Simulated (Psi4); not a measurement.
# SO2 (sulfur dioxide), step by step

Aim: a structure relaxation (PBE-D4/6-31+G*), then the harmonic vibrations of SO2 (sulfur dioxide). 

The results are computed with Psi4 1.11.

**What was measured.**

NIST CCCBDB quotes, for the gas: dipole moment 1.63 D.

How close the calculation comes is told below.

### 1 The structure to begin with

SO2 has 3 atoms, charge 0, and is taken as a singlet. SMILES: `O=S=O`. The shape is that of a PBE0-D4/def2-TZVP optimisation. The run starts from this shape.

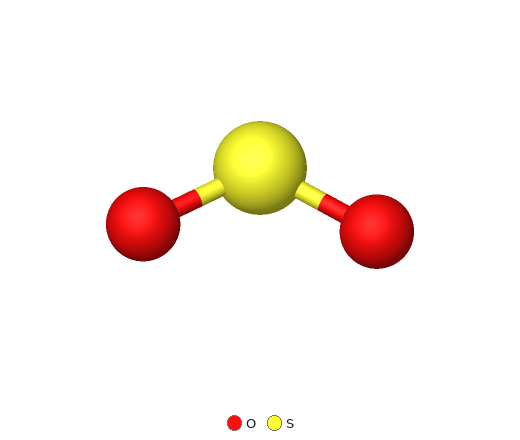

Viewed from a chosen angle; oxygen red, sulfur yellow.

### 2 A structure relaxation at PBE-D4/6-31+G(d) (density fitting, Cartesian functions) (run 1)

run.py reads:

```python
import numpy as np
from ase.calculators.psi4 import Psi4
from ase import Atoms
from ase.optimize import BFGS

atoms = Atoms(['O', 'S', 'O'], positions=[
    [-0.974420, 0.645900, -0.459510],
    [0.269520, 0.357380, 0.186790],
    [0.704900, -1.003280, 0.272720],
])
calc = Psi4(atoms=atoms, method='pbe-d4', basis='6-31+G*', memory='1600MB', num_threads=1, charge=0, multiplicity=1, label='calc', reference='rks')
atoms.calc = calc

opt = BFGS(atoms)
done = opt.run(fmax=0.02, steps=40)
print('converged:', done)
for s, p in zip(atoms.symbols, atoms.positions):
    print(f'{s:2s} {p[0]:12.6f} {p[1]:12.6f} {p[2]:12.6f}')
```

On the command line:

```console
$ python run.py
```

calc.dat:

```text
[...]
  Running in c1 symmetry.
[...]
  Nuclear repulsion =  104.518980377829990
[...]
  Multiplicity = 1
[...]
  Nalpha       = 16
  Nbeta        = 16
[...]
    Number of basis functions: 61
[...]
   @DF-RKS iter   1:  -547.93908452924836    2.53374e-01   1.54552e-02 DIIS/ADIIS
[...]
   @DF-RKS iter  10:  -548.28549121711319   -1.65869e-10   9.40794e-09 DIIS
[...]
    Orbital Energies [Eh]
    ---------------------
    Doubly Occupied:
       1A    -88.271082     2A    -18.850907     3A    -18.850907
       4A     -7.859087     5A     -5.881918     6A     -5.881155
       7A     -5.875858     8A     -1.050639     9A     -0.965740
      10A     -0.596412    11A     -0.448946    12A     -0.448128
      13A     -0.441074    14A     -0.338656    15A     -0.315281
      16A     -0.296280
[...]
  @DF-RKS Final Energy:  -548.28549121711319
   => Energetics <=
    Nuclear Repulsion Energy =            104.5189803778299904
    One-Electron Energy =                -962.7309455166208636
    Two-Electron Energy =                 352.3568253334699421
    DFT Exchange-Correlation Energy =     -42.4287554600846164
    Empirical Dispersion Energy =          -0.0015959517075699
    VV10 Nonlocal Energy =                  0.0000000000000000
    Total Energy =                       -548.2854912171131900
[...]
 Multipole Moments:
 ------------------------------------------------------------------------------------
     Multipole            Electronic (a.u.)      Nuclear  (a.u.)        Total (a.u.)
 ------------------------------------------------------------------------------------
 L = 1.  Multiply by 2.5417464519 to convert [e a0] to [Debye]
 Dipole X            :          0.3941799            0.0035220            0.3977020
 Dipole Y            :          0.5226782            0.0046702            0.5273483
 Dipole Z            :          0.2731853            0.0024409            0.2756262
 Magnitude           :                                                    0.7157045
[...]
  -Total Gradient:
     Atom            X                  Y                   Z
    ------   -----------------  -----------------  -----------------
       1        0.000176881004     0.000085755277     0.000106018446
       2       -0.000047757698    -0.000062789636    -0.000033038561
       3        0.000048073476     0.000211997253     0.000049826050
[...]
```

The script printed:

```text
Step     Time          Energy          fmax
BFGS:    0 hh:mm:ss   -14919.437367        3.398925
BFGS:    1 hh:mm:ss   -14919.577730        1.485869
BFGS:    2 hh:mm:ss   -14919.603827        0.388294
BFGS:    3 hh:mm:ss   -14919.606165        0.166780
BFGS:    4 hh:mm:ss   -14919.607409        0.140846
BFGS:    5 hh:mm:ss   -14919.608113        0.045387
BFGS:    6 hh:mm:ss   -14919.608153        0.011485
converged: True
O     -1.010800     0.669092    -0.476768
S      0.279374     0.370446     0.193619
O      0.730418    -1.040875     0.282451
```

Run time: 13 s. Hardware: 1 thread of AMD EPYC 9R45 (Zen 5), shared host; peak memory 0.39 GiB.

Steps, from the record of the run:

| step | energy from the first frame kept (eV) | largest force (eV/Å) |
| --- | --- | --- |
| 0 | 0.0000 | 3.3989 |
| 1 | -0.1404 | 1.4859 |
| 2 | -0.1665 | 0.3883 |
| 3 | -0.1688 | 0.1668 |
| 4 | -0.1700 | 0.1408 |
| 5 | -0.1707 | 0.0454 |
| 6 | -0.1708 | 0.0115 |

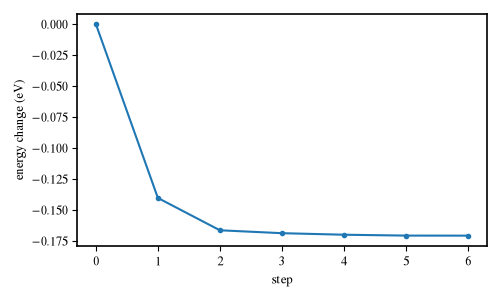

Energy along the run.

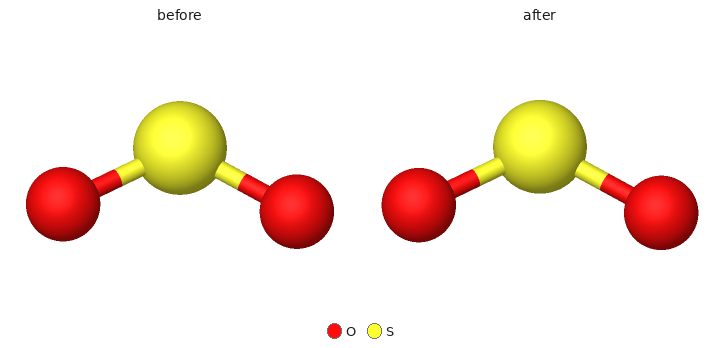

Before and after, at one scale.

After the run. Bond lengths: O1–S2 1.484 Å, S2–O3 1.484 Å. Angles: O1–S2–O3 118.8°.

### 3 The harmonic vibrations at PBE-D4/6-31+G(d) (density fitting, Cartesian functions) (run 2)

o2s.sdf reads:

```

     RDKit          3D

  3  2  0  0  0  0  0  0  0  0999 V2000
   -1.0130    0.6662   -0.4783 O   0  0  0  0  0  0  0  0  0  0  0  0
    0.2772    0.3675    0.1921 S   0  0  0  0  0  0  0  0  0  0  0  0
    0.7282   -1.0438    0.2809 O   0  0  0  0  0  0  0  0  0  0  0  0
  2  1  2  0
  3  2  1  0
M  CHG  2   2   1   3  -1
M  END
$$$$
```

run_ase.py reads:

```python
import numpy as np
from ase.calculators.psi4 import Psi4
from ase.io import read
from ase.vibrations import Vibrations

mol = read('o2s.sdf')
calc = Psi4(atoms=mol, method='pbe-d4', basis='6-31+G*', memory='1600MB', num_threads=1, charge=0, multiplicity=1, label='o2s', reference='rks')
mol.calc = calc

vib = Vibrations(mol, delta=0.005)
vib.run()
vib.summary()
```

On the command line:

```console
$ python run_ase.py
```

o2s.dat:

```text
[...]
  Running in c1 symmetry.
[...]
  Nuclear repulsion =  104.501669193319884
[...]
  Multiplicity = 1
[...]
  Nalpha       = 16
  Nbeta        = 16
[...]
    Number of basis functions: 61
[...]
   @DF-RKS iter   1:  -547.93922776217335    2.52746e-01   1.54524e-02 DIIS/ADIIS
[...]
   @DF-RKS iter  10:  -548.28549101963358   -1.30285e-10   8.63386e-09 DIIS
[...]
    Orbital Energies [Eh]
    ---------------------
    Doubly Occupied:
       1A    -88.271097     2A    -18.851004     3A    -18.850975
       4A     -7.859086     5A     -5.881920     6A     -5.881153
       7A     -5.875858     8A     -1.050555     9A     -0.965785
      10A     -0.596434    11A     -0.448909    12A     -0.448174
      13A     -0.441048    14A     -0.338715    15A     -0.315410
      16A     -0.296207
[...]
  @DF-RKS Final Energy:  -548.28549101963358
   => Energetics <=
    Nuclear Repulsion Energy =            104.5016691933198842
    One-Electron Energy =                -962.6959872854246214
    Two-Electron Energy =                 352.3389029723794579
    DFT Exchange-Correlation Energy =     -42.4284800795635633
    Empirical Dispersion Energy =          -0.0015958203446871
    VV10 Nonlocal Energy =                  0.0000000000000000
    Total Energy =                       -548.2854910196335823
[...]
 Multipole Moments:
 ------------------------------------------------------------------------------------
     Multipole            Electronic (a.u.)      Nuclear  (a.u.)        Total (a.u.)
 ------------------------------------------------------------------------------------
 L = 1.  Multiply by 2.5417464519 to convert [e a0] to [Debye]
 Dipole X            :          0.3935882            0.0035223            0.3971105
 Dipole Y            :          0.5222945            0.0046698            0.5269643
 Dipole Z            :          0.2704794            0.0024201            0.2728996
 Magnitude           :                                                    0.7140465
[...]
  -Total Gradient:
     Atom            X                  Y                   Z
    ------   -----------------  -----------------  -----------------
       1        0.000143802511     0.000290625921     0.000109555117
       2       -0.000268401708    -0.000031905054    -0.000149576144
       3        0.000302702792    -0.000021134660     0.000162549856
[...]
```

On the terminal:

```text
---------------------
  #    meV     cm^-1
---------------------
  0    2.2i     18.0i
  1    1.3i     10.5i
  2    1.0i      8.3i
  3    0.1i      1.1i
  4    0.4       3.0
  5    0.6       5.1
  6   58.0     467.8
  7  132.9    1071.7
  8  154.7    1247.5
---------------------
Zero-point energy: 0.173 eV
```

Wall time 31 s (1 thread of AMD EPYC 9R45 (Zen 5), shared host); peak memory 0.53 GiB.

### 4 Results

| quantity | value |
| --- | --- |
| run 1, PBE-D4/6-31+G*: total energy at the end | -548.28549 Eh |
| run 1, PBE-D4/6-31+G*: dipole moment | 1.82 D |
| run 1, PBE-D4/6-31+G*: HOMO energy | -8.06 eV |
| run 1, PBE-D4/6-31+G*: LUMO energy | -4.87 eV |
| run 1, PBE-D4/6-31+G*: HOMO–LUMO gap | 3.19 eV |
| run 1, PBE-D4/6-31+G*: dispersion energy | -4.19 kJ/mol |

In words: The optimisation (run 1, PBE-D4/6-31+G*) took 6 steps and changed the energy by -0.171 eV. The measured dipole moment is 1.63 D (NIST CCCBDB); the computed value is 0.19 D (12 %) too high.
